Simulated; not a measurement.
# Run report: SiH₃, geometry relaxation

SiH₃, multiplicity 2, computed with UKS PBE0-D4/def2-TZVP.

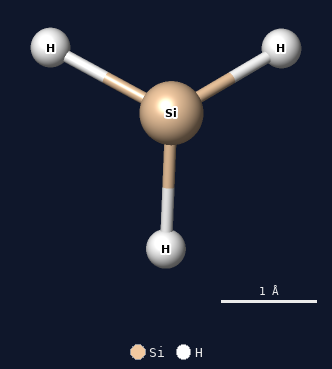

The input geometry (ball-and-stick view, seen on its broad side). Bond lengths as drawn: H–Si 1.49 Å.

Input file
```yaml
crystal:
  periodic: [false, false, false]
  atoms:
    - {symbol: Si, position_ang: [-1.176736, -1.856440, -0.171029]}
    - {symbol: H, position_ang: [0.161134, -2.061277, 0.442299]}
    - {symbol: H, position_ang: [-1.969647, -3.116874, -0.121846]}
    - {symbol: H, position_ang: [-1.911022, -0.755288, 0.504473]}
basis:
  gaussian: {orbitals: def2-TZVP}
magnetization: {spin_polarized: true, initial_magnetization: 1}
hamiltonian: {xc: pbe0, dispersion: d4}
relax: {f_tol: 0.005, max_steps: 200}
```

Machine: 8 threads of Oxide Virtual Turin-like, 27 GiB of memory available, shared host.

Run as:
```bash
dft run in.yaml --threads 8 --pin off --events-out ev --progress --plain --max-ram 19148MiB
```

Log
```
Functional definition: PBE0
  name "PBE0"
  cite "Adamo & Barone, J. Chem. Phys. 110, 6158 (1999) doi:10.1063/1.478522"
  cite "Perdew, Burke & Ernzerhof, Phys. Rev. Lett. 77, 3865 (1996) doi:10.1103/PhysRevLett.77.3865"
  parent pbe
  parameter a = 0.25
  parameter kappa = 0.804
  parameter beta = 0.06672455060314922
  exchange = (1 - a)*pbe_x(kappa = kappa, mu = beta*pi^2/3) + a*exact_x
  correlation = pbe_c(beta = beta)
400 factors; their error is unknown
mean field evaluation 1: about -7921.0904 eV, gradient 6.5e0 eV
mean field evaluation 2: about -7921.3932 eV, gradient 2.5e0 eV
mean field evaluation 4: about -7921.4377 eV, gradient 8.8e-2 eV
mean field evaluation 8: about -7921.4708 eV, gradient 2.6e-3 eV
mean field -7921.47077687 eV, -291.1086816841 hartree, gradient 2.0e-5 eV, S^2 0.752919; 0 other end points of the search recorded, 0 dependent functions left out
the calculation of the forces begins
reference -7921.47080332 eV, -291.1086826562 hartree; 9, 8 occupied and 46, 47 virtual orbitals, 400 factors
relax step   1: F+E_penalty+E_count = -7921.49880903 eV  Δ(F+E_penalty+E_count) = +0.000e0 eV  max|allowed force component| = 9.774e-2 eV/Å  Δτ_max = 0.0000 Å  (22 SCF iters, accepted)
these checks for a lower state are left out or cut short: starts, cluster_reference, orbital_swaps, neighbouring_geometries, increment
400 factors; their error is unknown
mean field evaluation 16: about -7921.4387 eV, gradient 1.1e-3 eV
mean field -7921.47168456 eV, -291.1087150412 hartree, gradient 4.7e-5 eV, S^2 0.753011; 0 other end points of the search recorded, 0 dependent functions left out
the calculation of the forces begins
reference -7921.47171109 eV, -291.1087160163 hartree; 9, 8 occupied and 46, 47 virtual orbitals, 400 factors
relax step   2: F+E_penalty+E_count = -7921.49970372 eV  Δ(F+E_penalty+E_count) = -8.947e-4 eV  max|allowed force component| = 2.722e-2 eV/Å  Δτ_max = 0.0140 Å  (24 SCF iters, accepted)
these checks for a lower state are left out or cut short: starts, cluster_reference, orbital_swaps, neighbouring_geometries, increment
400 factors; their error is unknown
mean field -7921.47174212 eV, -291.1087171565 hartree, gradient 6.9e-5 eV, S^2 0.752998; 0 other end points of the search recorded, 0 dependent functions left out
the calculation of the forces begins
reference -7921.47176864 eV, -291.1087181311 hartree; 9, 8 occupied and 46, 47 virtual orbitals, 400 factors
relax step   3: F+E_penalty+E_count = -7921.49976219 eV  Δ(F+E_penalty+E_count) = -5.847e-5 eV  max|allowed force component| = 1.225e-3 eV/Å  Δτ_max = 0.0025 Å  (19 SCF iters, accepted)
400 factors; their error is unknown
mean field evaluation 32: about -7921.4717 eV, gradient 8.7e-3 eV
```

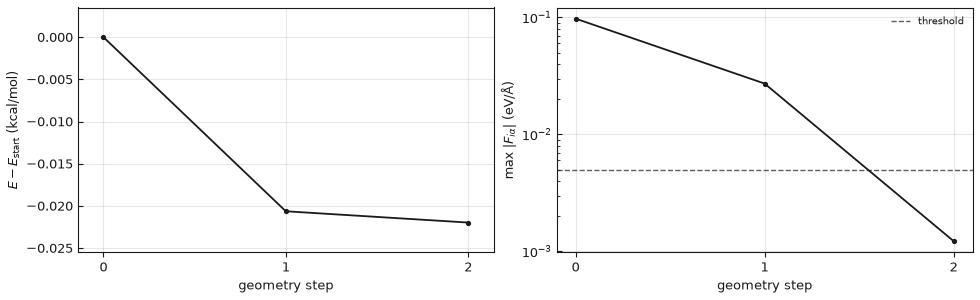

Progress of the relaxation, step by step (the first geometry is step 0 here and step 1 in the log). The largest move after the best rigid fit is that of Si1, 0.012 Å. Largest moves by element: Si 0.012 Å, H 0.007 Å. After 2 geometry steps the energy has fallen by 0.02 kcal/mol. The largest force component goes from 0.098 to 0.0012 eV/Å. (Atoms are counted from 1 in the order of the input.)

```
mean field -7921.47174212 eV, -291.1087171565 hartree, gradient 6.9e-5 eV, S^2 0.752998; 1 other end points of the search recorded, 0 dependent functions left out
the calculation of the forces begins
reference -7921.47176864 eV, -291.1087181311 hartree; 9, 8 occupied and 46, 47 virtual orbitals, 400 factors
Total energy: -7921.49978871 eV, -291.1097478496 hartree
Atom 0 at    -1.180178    -1.862396    -0.160750 Å, force    -0.000437    -0.000702     0.000181 eV/Å
Atom 1 at     0.164856    -2.057504     0.440115 Å, force    -0.000498    -0.000055    -0.000141 eV/Å
Atom 2 at    -1.971631    -3.119732    -0.127817 Å, force     0.000776     0.001225     0.000121 eV/Å
Atom 3 at    -1.909318    -0.750247     0.502349 Å, force     0.000159    -0.000468    -0.000161 eV/Å
Dipole moment:     0.000872     0.001689    -0.006431 e Å
```

Trajectory as extended XYZ (Å, eV, eV/Å), 3 frames, from step=1 to step=3
```
4
Properties=species:S:1:pos:R:3:forces:R:3 step=1 energy=-7921.49881
Si   -1.1767   -1.8564   -0.1710   -0.0595  -0.0977   0.0686
H     0.1611   -2.0613    0.4423    0.0220   0.0212  -0.0153
H    -1.9696   -3.1169   -0.1218    0.0285   0.0471  -0.0384
H    -1.9110   -0.7553    0.5045    0.0090   0.0294  -0.0149
4
Properties=species:S:1:pos:R:3:forces:R:3 step=2 energy=-7921.49970
Si   -1.1804   -1.8629   -0.1591   -0.0084  -0.0131  -0.0050
H     0.1662   -2.0567    0.4399   -0.0121  -0.0023  -0.0003
H    -1.9728   -3.1216   -0.1291    0.0173   0.0272   0.0060
H    -1.9092   -0.7487    0.5022    0.0031  -0.0118  -0.0007
4
Properties=species:S:1:pos:R:3:forces:R:3 step=3 energy=-7921.49976
Si   -1.1802   -1.8624   -0.1608   -0.0004  -0.0007   0.0002
H     0.1649   -2.0575    0.4401   -0.0005  -0.0001  -0.0001
H    -1.9716   -3.1197   -0.1278    0.0008   0.0012   0.0001
H    -1.9093   -0.7502    0.5023    0.0002  -0.0005  -0.0002
```

Key numbers

```json
{"quantity": "outcome", "value": "converged"}
{"quantity": "total energy", "value": "−7921.4998 eV"}
{"quantity": "mean-field energy", "value": "−7921.4718 eV"}
{"quantity": "dispersion energy", "value": "−0.0280 eV"}
{"quantity": "⟨S²⟩", "value": "0.753"}
{"quantity": "SCF solution under orbital rotations", "value": "stable"}
{"quantity": "largest force (length of the vector) at the end", "value": "0.001 eV/Å"}
{"quantity": "dipole moment", "value": "0.03 D"}
{"quantity": "wall time", "value": "1.2 s (CPU time 4.3 s)"}
{"quantity": "peak memory", "value": "0.48 GiB"}
```
